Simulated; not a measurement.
# GeCP (doublet): wB97M-V, B2PLYP, RPA-PBE over vertical spin and charge gaps and displaced geometries, cc-pVDZ

Aim: run GeCP (doublet) with these functionals over vertical spin and charge gaps and displaced geometries, and hold them against the top wave-function level at the same points.

The runs use an electronic-structure code, Gaussian basis; cc-pVDZ, all electrons in the functionals, frozen cores in the correlation of double hybrids and RPA.

The runs, in order: wB97M-V, B2PLYP, RPA-PBE, at charge 0, doublet; charge 0, quartet; charge 1, singlet; charge 1, triplet; displaced geometry v1; displaced geometry v2.

20 further runs of the same task are left out: 11 that didn't finish, 9 set aside as unsound or not needed. Runs told in other sessions of the task aren't counted.

## (1) What is computed

The geometry is a PBE0/def2-TZVP stationary point (not a proven minimum). No spin-orbit coupling is included. The filled d shell of Ge may be among the frozen orbitals whatever the setting's name suggests.

3 atoms, charge 0, spin multiplicity 2.

Atoms are counted from 1 here; the program's logs count them from 0.

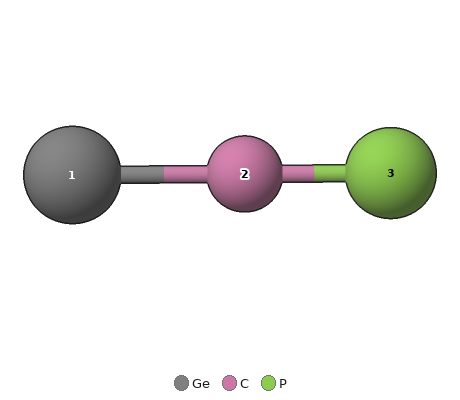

The structure; germanium grey, carbon pink, phosphorus green; atoms are numbered from 1 in the order of the file.

Coordinates:

```xyz
3

Ge    0.0000    0.0000    1.7629
C     0.0000    0.0000   -0.0947
P     0.0000    0.0000   -1.6682
```

No dispersion term is added; wB97M-V holds VV10 nonlocal correlation.

The geometry shown and the zero of energy belong to the point charge 0, doublet. The yardstick, UCCSD(T), and other wave-function levels (R restricted, U unrestricted, valence and pair active spaces) come from earlier runs.

## (2) wB97M-V, charge 0, doublet

Contents of in.yaml:

```yaml
crystal:
  periodic: [false, false, false]
  atoms:
    - {symbol: Ge, position_ang: [0.000000, 0.000000, 1.762900]}
    - {symbol: C, position_ang: [0.000000, 0.000000, -0.094700]}
    - {symbol: P, position_ang: [0.000000, 0.000000, -1.668200]}
basis:
  gaussian: {orbitals: cc-pVDZ}
magnetization: {spin_polarized: true, initial_magnetization: 1}
hamiltonian: {xc: {name: wB97M-V}}
output: {forces: true, orbitals: {seedname: orbitals}}
```

On the command line:

```bash
> dft run in.yaml --threads 1 --pin off --events-out ev --progress --plain --max-ram 2393MiB
```

Output, cut to the lines that bear on the results:

```text
Functional definition: wB97M-V
  name "wB97M-V"
  cite "Mardirossian & Head-Gordon, J. Chem. Phys. 144, 214110 (2016) doi:10.1063/1.4952647"
  cite "Becke, J. Chem. Phys. 107, 8554 (1997) doi:10.1063/1.475007"
  cite "Vydrov & Van Voorhis, J. Chem. Phys. 133, 244103 (2010) doi:10.1063/1.3521275"
  # Of w^i u^j: cxij and so on, Table III.
[...]
  gx(w, u) = 1 - cx + cx01*u + cx10*w
  gss(w, u) = css00 + css04*u^4 + css10*w + css20*w^2 + css43*w^4*u^3
  gos(w, u) = cos00 + cos10*w + (cos20 + cos21*u)*w^2 + (cos60 + cos61*u)*w^6
[...]
      + integral(e_c_pw_mod_opposite_spin*gos(b97_w_opposite, b97_u_opposite)) + vv10(b, c)
654 factors; integrals over basis functions are off by at most 1.2e-3 eV
171 factors; integrals over basis functions are off by at most 1.3e-5 eV
[...]
mean field -66836.70745018 eV, -2456.2036952468 hartree, gradient 4.4e-5 eV, S^2 0.774149; 0 other end points of the search recorded, 0 dependent functions left out
[...]
reference -66836.70748157 eV, -2456.2036964002 hartree; 27, 26 occupied and 32, 33 virtual orbitals, 654 factors
Total energy: -66836.70748157 eV, -2456.2036964002 hartree
Atom 0 at     0.000000     0.000000     1.762900 Å, force     0.000000    -0.000000     0.352137 eV/Å
Atom 1 at     0.000000     0.000000    -0.094700 Å, force     0.000000    -0.000000    -0.160984 eV/Å
Atom 2 at     0.000000     0.000000    -1.668200 Å, force    -0.000000     0.000000    -0.191153 eV/Å
Dipole moment:    -0.000000    -0.000000     0.063788 e Å
```

Run time: 16 s. Hardware: 1 thread of Arm Neoverse V1, shared host.

From the report: ⟨S²⟩ of the determinant 0.774 (pure doublet: 0.75).

## (3) wB97M-V, charge 0, quartet

in.yaml: that of step 2 with these lines changed.

```diff
@@ -8,4 +8,4 @@
   gaussian: {orbitals: cc-pVDZ}
-magnetization: {spin_polarized: true, initial_magnetization: 1}
+magnetization: {spin_polarized: true, initial_magnetization: 3}
 hamiltonian: {xc: {name: wB97M-V}}
-output: {forces: true, orbitals: {seedname: orbitals}}
+output: {orbitals: {seedname: orbitals}}
```

Launched as before.

Output, cut to the lines that bear on the results:

```text
Functional definition: wB97M-V
  name "wB97M-V"
  cite "Mardirossian & Head-Gordon, J. Chem. Phys. 144, 214110 (2016) doi:10.1063/1.4952647"
  cite "Becke, J. Chem. Phys. 107, 8554 (1997) doi:10.1063/1.475007"
  cite "Vydrov & Van Voorhis, J. Chem. Phys. 133, 244103 (2010) doi:10.1063/1.3521275"
  # Of w^i u^j: cxij and so on, Table III.
[...]
  gx(w, u) = 1 - cx + cx01*u + cx10*w
  gss(w, u) = css00 + css04*u^4 + css10*w + css20*w^2 + css43*w^4*u^3
  gos(w, u) = cos00 + cos10*w + (cos20 + cos21*u)*w^2 + (cos60 + cos61*u)*w^6
[...]
      + integral(e_c_pw_mod_opposite_spin*gos(b97_w_opposite, b97_u_opposite)) + vv10(b, c)
654 factors; integrals over basis functions are off by at most 1.2e-3 eV
171 factors; integrals over basis functions are off by at most 1.3e-5 eV
[...]
mean field -66834.07258159 eV, -2456.1068656119 hartree, gradient 1.1e-5 eV, S^2 3.798928; 1 other end points of the search recorded, 0 dependent functions left out
reference -66834.07261195 eV, -2456.1068667276 hartree; 28, 25 occupied and 31, 34 virtual orbitals, 654 factors
Total energy: -66834.07261195 eV, -2456.1068667276 hartree
```

Wall time 15 s (1 thread of Arm Neoverse V1, shared host).

From the report: ⟨S²⟩ of the determinant 3.799 (pure quartet: 3.75).

From charge 0, doublet: +2.635 eV.

## (4) wB97M-V, charge 1, singlet

in.yaml: that of step 3 with these lines changed.

```diff
@@ -8,3 +8,4 @@
   gaussian: {orbitals: cc-pVDZ}
-magnetization: {spin_polarized: true, initial_magnetization: 3}
+total_charge: 1
+magnetization: {spin_polarized: true, initial_magnetization: 0}
 hamiltonian: {xc: {name: wB97M-V}}
```

The command is unchanged.

Output, cut to the lines that bear on the results:

```text
Functional definition: wB97M-V
  name "wB97M-V"
  cite "Mardirossian & Head-Gordon, J. Chem. Phys. 144, 214110 (2016) doi:10.1063/1.4952647"
  cite "Becke, J. Chem. Phys. 107, 8554 (1997) doi:10.1063/1.475007"
  cite "Vydrov & Van Voorhis, J. Chem. Phys. 133, 244103 (2010) doi:10.1063/1.3521275"
  # Of w^i u^j: cxij and so on, Table III.
[...]
  gx(w, u) = 1 - cx + cx01*u + cx10*w
  gss(w, u) = css00 + css04*u^4 + css10*w + css20*w^2 + css43*w^4*u^3
  gos(w, u) = cos00 + cos10*w + (cos20 + cos21*u)*w^2 + (cos60 + cos61*u)*w^6
[...]
      + integral(e_c_pw_mod_opposite_spin*gos(b97_w_opposite, b97_u_opposite)) + vv10(b, c)
654 factors; integrals over basis functions are off by at most 1.2e-3 eV
171 factors; integrals over basis functions are off by at most 1.3e-5 eV
[...]
mean field -66829.61853873 eV, -2455.9431825560 hartree, gradient 3.1e-5 eV, S^2 0.000000; 1 other end points of the search recorded, 0 dependent functions left out
reference -66829.61857282 eV, -2455.9431838086 hartree; 26, 26 occupied and 33, 33 virtual orbitals, 654 factors
Total energy: -66829.61857282 eV, -2455.9431838086 hartree
```

Wall time 11 s (1 thread of Arm Neoverse V1, shared host).

From the report: ⟨S²⟩ of the determinant 0.000 (pure singlet: 0.00).

From charge 0, doublet: +7.089 eV.

## (5) wB97M-V, charge 1, triplet

in.yaml: that of step 4 with these lines changed.

```diff
@@ -9,3 +9,3 @@
 total_charge: 1
-magnetization: {spin_polarized: true, initial_magnetization: 0}
+magnetization: {spin_polarized: true, initial_magnetization: 2}
 hamiltonian: {xc: {name: wB97M-V}}
```

The command is unchanged.

Output, cut to the lines that bear on the results:

```text
Functional definition: wB97M-V
  name "wB97M-V"
  cite "Mardirossian & Head-Gordon, J. Chem. Phys. 144, 214110 (2016) doi:10.1063/1.4952647"
  cite "Becke, J. Chem. Phys. 107, 8554 (1997) doi:10.1063/1.475007"
  cite "Vydrov & Van Voorhis, J. Chem. Phys. 133, 244103 (2010) doi:10.1063/1.3521275"
  # Of w^i u^j: cxij and so on, Table III.
[...]
  gx(w, u) = 1 - cx + cx01*u + cx10*w
  gss(w, u) = css00 + css04*u^4 + css10*w + css20*w^2 + css43*w^4*u^3
  gos(w, u) = cos00 + cos10*w + (cos20 + cos21*u)*w^2 + (cos60 + cos61*u)*w^6
[...]
      + integral(e_c_pw_mod_opposite_spin*gos(b97_w_opposite, b97_u_opposite)) + vv10(b, c)
654 factors; integrals over basis functions are off by at most 1.2e-3 eV
171 factors; integrals over basis functions are off by at most 1.3e-5 eV
[...]
mean field -66826.88158711 eV, -2455.8426014392 hartree, gradient 2.5e-6 eV, S^2 2.003662; 4 other end points of the search recorded, 0 dependent functions left out
reference -66826.88162017 eV, -2455.8426026539 hartree; 27, 25 occupied and 32, 34 virtual orbitals, 654 factors
Total energy: -66826.88162017 eV, -2455.8426026539 hartree
```

It took 39 s on 1 thread of Arm Neoverse V1, shared host.

From the report: ⟨S²⟩ of the determinant 2.004 (pure triplet: 2.00).

From charge 0, doublet: +9.826 eV.

## (6) wB97M-V, displaced geometry v1

Contents of in.yaml:

```yaml
crystal:
  periodic: [false, false, false]
  atoms:
    - {symbol: Ge, position_ang: [-0.015433, -0.009008, 1.784540]}
    - {symbol: C, position_ang: [-0.016266, -0.025151, -0.084213]}
    - {symbol: P, position_ang: [0.031698, 0.034159, -1.700327]}
basis:
  gaussian: {orbitals: cc-pVDZ}
magnetization: {spin_polarized: true, initial_magnetization: 1}
hamiltonian: {xc: {name: wB97M-V}}
output: {forces: true, orbitals: {seedname: orbitals}}
```

Launched as before.

Output, cut to the lines that bear on the results:

```text
Functional definition: wB97M-V
  name "wB97M-V"
  cite "Mardirossian & Head-Gordon, J. Chem. Phys. 144, 214110 (2016) doi:10.1063/1.4952647"
  cite "Becke, J. Chem. Phys. 107, 8554 (1997) doi:10.1063/1.475007"
  cite "Vydrov & Van Voorhis, J. Chem. Phys. 133, 244103 (2010) doi:10.1063/1.3521275"
  # Of w^i u^j: cxij and so on, Table III.
[...]
  gx(w, u) = 1 - cx + cx01*u + cx10*w
  gss(w, u) = css00 + css04*u^4 + css10*w + css20*w^2 + css43*w^4*u^3
  gos(w, u) = cos00 + cos10*w + (cos20 + cos21*u)*w^2 + (cos60 + cos61*u)*w^6
[...]
      + integral(e_c_pw_mod_opposite_spin*gos(b97_w_opposite, b97_u_opposite)) + vv10(b, c)
656 factors; integrals over basis functions are off by at most 1.1e-3 eV
171 factors; integrals over basis functions are off by at most 1.3e-5 eV
[...]
mean field -66836.66787775 eV, -2456.2022409868 hartree, gradient 1.8e-10 eV, S^2 0.781046; 1 other end points of the search recorded, 0 dependent functions left out
[...]
reference -66836.66790928 eV, -2456.2022421456 hartree; 27, 26 occupied and 32, 33 virtual orbitals, 656 factors
Total energy: -66836.66790928 eV, -2456.2022421456 hartree
Atom 0 at    -0.015433    -0.009008     1.784540 Å, force    -0.007381    -0.011480    -0.046620 eV/Å
Atom 1 at    -0.016266    -0.025151    -0.084213 Å, force     0.073113     0.095047    -1.881401 eV/Å
Atom 2 at     0.031698     0.034159    -1.700327 Å, force    -0.065732    -0.083566     1.928021 eV/Å
Dipole moment:     0.003387     0.005826     0.091541 e Å
```

Wall time 78 s (1 thread of Arm Neoverse V1, shared host); peak memory 0.33 GiB.

From the report: ⟨S²⟩ of the determinant 0.781 (pure doublet: 0.75).

From charge 0, doublet: +0.040 eV.

## (7) wB97M-V, displaced geometry v2

Contents of in.yaml:

```yaml
crystal:
  periodic: [false, false, false]
  atoms:
    - {symbol: Ge, position_ang: [0.084376, 0.005225, 1.757898]}
    - {symbol: C, position_ang: [-0.080498, 0.013599, -0.088109]}
    - {symbol: P, position_ang: [-0.003878, -0.018825, -1.669789]}
basis:
  gaussian: {orbitals: cc-pVDZ}
magnetization: {spin_polarized: true, initial_magnetization: 1}
hamiltonian: {xc: {name: wB97M-V}}
output: {orbitals: {seedname: orbitals}}
```

Launched as before.

Output, cut to the lines that bear on the results:

```text
Functional definition: wB97M-V
  name "wB97M-V"
  cite "Mardirossian & Head-Gordon, J. Chem. Phys. 144, 214110 (2016) doi:10.1063/1.4952647"
  cite "Becke, J. Chem. Phys. 107, 8554 (1997) doi:10.1063/1.475007"
  cite "Vydrov & Van Voorhis, J. Chem. Phys. 133, 244103 (2010) doi:10.1063/1.3521275"
  # Of w^i u^j: cxij and so on, Table III.
[...]
  gx(w, u) = 1 - cx + cx01*u + cx10*w
  gss(w, u) = css00 + css04*u^4 + css10*w + css20*w^2 + css43*w^4*u^3
  gos(w, u) = cos00 + cos10*w + (cos20 + cos21*u)*w^2 + (cos60 + cos61*u)*w^6
[...]
      + integral(e_c_pw_mod_opposite_spin*gos(b97_w_opposite, b97_u_opposite)) + vv10(b, c)
654 factors; integrals over basis functions are off by at most 1.2e-3 eV
170 factors; integrals over basis functions are off by at most 1.1e-5 eV
[...]
mean field -66836.70020094 eV, -2456.2034288420 hartree, gradient 5.7e-6 eV, S^2 0.775736; 1 other end points of the search recorded, 0 dependent functions left out
reference -66836.70023237 eV, -2456.2034299972 hartree; 27, 26 occupied and 32, 33 virtual orbitals, 654 factors
Total energy: -66836.70023237 eV, -2456.2034299972 hartree
```

Run time: 41 s. Hardware: 1 thread of Arm Neoverse V1, shared host; peak memory 0.29 GiB.

From the report: ⟨S²⟩ of the determinant 0.776 (pure doublet: 0.75).

From charge 0, doublet: +0.007 eV.

## (8) B2PLYP, charge 0, doublet

Contents of in.yaml:

```yaml
crystal:
  periodic: [false, false, false]
  atoms:
    - {symbol: Ge, position_ang: [0.000000, 0.000000, 1.762900]}
    - {symbol: C, position_ang: [0.000000, 0.000000, -0.094700]}
    - {symbol: P, position_ang: [0.000000, 0.000000, -1.668200]}
basis:
  gaussian: {orbitals: cc-pVDZ}
magnetization: {spin_polarized: true, initial_magnetization: 1}
hamiltonian: {xc: {name: B2PLYP}}
correlation: {electrons: outside_noble_gas}
```

Same command.

Output, cut to the lines that bear on the results:

```text
Functional definition: B2PLYP
  name "B2PLYP"
  cite "Grimme, J. Chem. Phys. 124, 034108 (2006) doi:10.1063/1.2148954"
  cite "Becke, Phys. Rev. A 38, 3098 (1988) doi:10.1103/PhysRevA.38.3098"
  cite "Lee, Yang & Parr, Phys. Rev. B 37, 785 (1988) doi:10.1103/PhysRevB.37.785"
[...]
654 factors; integrals over basis functions are off by at most 1.2e-3 eV
[...]
mean field -66821.91467002 eV, -2455.6600706028 hartree, gradient 6.6e-7 eV, S^2 0.822308; 2 other end points of the search recorded, 0 dependent functions left out
20 core orbitals not correlated: weight in the atoms' cores, before any rotation towards them, 0.999 or more for the frozen orbitals, at most 0.001 for the correlated occupied ones
reference -66821.91480080 eV, -2455.6600754088 hartree; 7, 6 occupied and 32, 33 virtual orbitals, 654 factors
second order -10.32022143 eV of doubles, -0.00000000 eV of singles
Total energy: -66824.70126059 eV, -2455.7624759172 hartree
```

Wall time 5.5 s (1 thread of Arm Neoverse V1, shared host).

From the report: ⟨S²⟩ of the determinant 0.822 (pure doublet: 0.75).

## (9) B2PLYP, charge 0, quartet

in.yaml: that of step 8 with these lines changed.

```diff
@@ -8,3 +8,3 @@
   gaussian: {orbitals: cc-pVDZ}
-magnetization: {spin_polarized: true, initial_magnetization: 1}
+magnetization: {spin_polarized: true, initial_magnetization: 3}
 hamiltonian: {xc: {name: B2PLYP}}
```

The command is unchanged.

Output, cut to the lines that bear on the results:

```text
Functional definition: B2PLYP
  name "B2PLYP"
  cite "Grimme, J. Chem. Phys. 124, 034108 (2006) doi:10.1063/1.2148954"
  cite "Becke, Phys. Rev. A 38, 3098 (1988) doi:10.1103/PhysRevA.38.3098"
  cite "Lee, Yang & Parr, Phys. Rev. B 37, 785 (1988) doi:10.1103/PhysRevB.37.785"
[...]
654 factors; integrals over basis functions are off by at most 1.2e-3 eV
[...]
mean field -66819.54786321 eV, -2455.5730920569 hartree, gradient 2.0e-6 eV, S^2 3.794415; 10 other end points of the search recorded, 0 dependent functions left out
20 core orbitals not correlated: weight in the atoms' cores, before any rotation towards them, 0.998 or more for the frozen orbitals, at most 0.001 for the correlated occupied ones
reference -66819.54799686 eV, -2455.5730969682 hartree; 8, 5 occupied and 31, 34 virtual orbitals, 654 factors
second order -8.85550036 eV of doubles, -0.00000000 eV of singles
Total energy: -66821.93898195 eV, -2455.6609640498 hartree
```

Wall time 12 s (1 thread of Arm Neoverse V1, shared host).

From the report: ⟨S²⟩ of the determinant 3.794 (pure quartet: 3.75).

From charge 0, doublet: +2.762 eV.

## (10) B2PLYP, charge 1, singlet

in.yaml: that of step 9 with these lines changed.

```diff
@@ -8,3 +8,4 @@
   gaussian: {orbitals: cc-pVDZ}
-magnetization: {spin_polarized: true, initial_magnetization: 3}
+total_charge: 1
+magnetization: {spin_polarized: true, initial_magnetization: 0}
 hamiltonian: {xc: {name: B2PLYP}}
```

The command is unchanged.

Output, cut to the lines that bear on the results:

```text
Functional definition: B2PLYP
  name "B2PLYP"
  cite "Grimme, J. Chem. Phys. 124, 034108 (2006) doi:10.1063/1.2148954"
  cite "Becke, Phys. Rev. A 38, 3098 (1988) doi:10.1103/PhysRevA.38.3098"
  cite "Lee, Yang & Parr, Phys. Rev. B 37, 785 (1988) doi:10.1103/PhysRevB.37.785"
[...]
654 factors; integrals over basis functions are off by at most 1.2e-3 eV
[...]
mean field -66814.90479382 eV, -2455.4024624037 hartree, gradient 4.3e-6 eV, S^2 0.000000; 6 other end points of the search recorded, 0 dependent functions left out
20 core orbitals not correlated: weight in the atoms' cores, before any rotation towards them, 0.999 or more for the frozen orbitals, at most 0.000 for the correlated occupied ones
reference -66814.90491720 eV, -2455.4024669380 hartree; 6, 6 occupied and 33, 33 virtual orbitals, 654 factors
second order -10.43137072 eV of doubles, -0.00000000 eV of singles
Total energy: -66817.72138730 eV, -2455.5059703049 hartree
```

It took 7.5 s on 1 thread of Arm Neoverse V1, shared host.

From the report: ⟨S²⟩ of the determinant 0.000 (pure singlet: 0.00).

From charge 0, doublet: +6.980 eV.

## (11) B2PLYP, charge 1, triplet

in.yaml: that of step 10 with these lines changed.

```diff
@@ -9,3 +9,3 @@
 total_charge: 1
-magnetization: {spin_polarized: true, initial_magnetization: 0}
+magnetization: {spin_polarized: true, initial_magnetization: 2}
 hamiltonian: {xc: {name: B2PLYP}}
```

Launched as before.

Output, cut to the lines that bear on the results:

```text
Functional definition: B2PLYP
  name "B2PLYP"
  cite "Grimme, J. Chem. Phys. 124, 034108 (2006) doi:10.1063/1.2148954"
  cite "Becke, Phys. Rev. A 38, 3098 (1988) doi:10.1103/PhysRevA.38.3098"
  cite "Lee, Yang & Parr, Phys. Rev. B 37, 785 (1988) doi:10.1103/PhysRevB.37.785"
[...]
654 factors; integrals over basis functions are off by at most 1.2e-3 eV
[...]
mean field -66812.58180209 eV, -2455.3170940324 hartree, gradient 4.3e-6 eV, S^2 2.009015; 7 other end points of the search recorded, 0 dependent functions left out
20 core orbitals not correlated: weight in the atoms' cores, before any rotation towards them, 0.998 or more for the frozen orbitals, at most 0.001 for the correlated occupied ones
reference -66812.58192666 eV, -2455.3170986101 hartree; 7, 5 occupied and 32, 34 virtual orbitals, 654 factors
second order -8.44999609 eV of doubles, -0.00000000 eV of singles
Total energy: -66814.86342560 eV, -2455.4009421498 hartree
```

Wall time 15 s (1 thread of Arm Neoverse V1, shared host).

From the report: ⟨S²⟩ of the determinant 2.009 (pure triplet: 2.00).

From charge 0, doublet: +9.838 eV.

## (12) B2PLYP, displaced geometry v1

Contents of in.yaml:

```yaml
crystal:
  periodic: [false, false, false]
  atoms:
    - {symbol: Ge, position_ang: [-0.015433, -0.009008, 1.784540]}
    - {symbol: C, position_ang: [-0.016266, -0.025151, -0.084213]}
    - {symbol: P, position_ang: [0.031698, 0.034159, -1.700327]}
basis:
  gaussian: {orbitals: cc-pVDZ}
magnetization: {spin_polarized: true, initial_magnetization: 1}
hamiltonian: {xc: {name: B2PLYP}}
correlation: {electrons: outside_noble_gas}
```

Launched as before.

Output, cut to the lines that bear on the results:

```text
Functional definition: B2PLYP
  name "B2PLYP"
  cite "Grimme, J. Chem. Phys. 124, 034108 (2006) doi:10.1063/1.2148954"
  cite "Becke, Phys. Rev. A 38, 3098 (1988) doi:10.1103/PhysRevA.38.3098"
  cite "Lee, Yang & Parr, Phys. Rev. B 37, 785 (1988) doi:10.1103/PhysRevB.37.785"
[...]
656 factors; integrals over basis functions are off by at most 1.1e-3 eV
[...]
mean field -66821.88337118 eV, -2455.6589203916 hartree, gradient 1.7e-10 eV, S^2 0.855851; 4 other end points of the search recorded, 0 dependent functions left out
20 core orbitals not correlated: weight in the atoms' cores, before any rotation towards them, 0.999 or more for the frozen orbitals, at most 0.001 for the correlated occupied ones
reference -66821.88350300 eV, -2455.6589252358 hartree; 7, 6 occupied and 32, 33 virtual orbitals, 656 factors
second order -10.41704704 eV of doubles, -0.00000000 eV of singles
Total energy: -66824.69610570 eV, -2455.7622864785 hartree
```

Run time: 30 s. Hardware: 1 thread of Arm Neoverse V1, shared host.

From the report: ⟨S²⟩ of the determinant 0.856 (pure doublet: 0.75).

From charge 0, doublet: +0.005 eV.

## (13) B2PLYP, displaced geometry v2

Contents of in.yaml:

```yaml
crystal:
  periodic: [false, false, false]
  atoms:
    - {symbol: Ge, position_ang: [0.084376, 0.005225, 1.757898]}
    - {symbol: C, position_ang: [-0.080498, 0.013599, -0.088109]}
    - {symbol: P, position_ang: [-0.003878, -0.018825, -1.669789]}
basis:
  gaussian: {orbitals: cc-pVDZ}
magnetization: {spin_polarized: true, initial_magnetization: 1}
hamiltonian: {xc: {name: B2PLYP}}
correlation: {electrons: outside_noble_gas}
```

The command is unchanged.

Output, cut to the lines that bear on the results:

```text
Functional definition: B2PLYP
  name "B2PLYP"
  cite "Grimme, J. Chem. Phys. 124, 034108 (2006) doi:10.1063/1.2148954"
  cite "Becke, Phys. Rev. A 38, 3098 (1988) doi:10.1103/PhysRevA.38.3098"
  cite "Lee, Yang & Parr, Phys. Rev. B 37, 785 (1988) doi:10.1103/PhysRevB.37.785"
[...]
654 factors; integrals over basis functions are off by at most 1.2e-3 eV
[...]
mean field -66821.90802795 eV, -2455.6598265110 hartree, gradient 5.1e-9 eV, S^2 0.827976; 4 other end points of the search recorded, 0 dependent functions left out
20 core orbitals not correlated: weight in the atoms' cores, before any rotation towards them, 0.999 or more for the frozen orbitals, at most 0.001 for the correlated occupied ones
reference -66821.90815889 eV, -2455.6598313230 hartree; 7, 6 occupied and 32, 33 virtual orbitals, 654 factors
second order -10.34462867 eV of doubles, -0.00000000 eV of singles
Total energy: -66824.70120863 eV, -2455.7624740078 hartree
```

It took 15 s on 1 thread of Arm Neoverse V1, shared host.

From the report: ⟨S²⟩ of the determinant 0.828 (pure doublet: 0.75).

From charge 0, doublet: 0.000 eV.

(Part 1 of 2 ends here.)
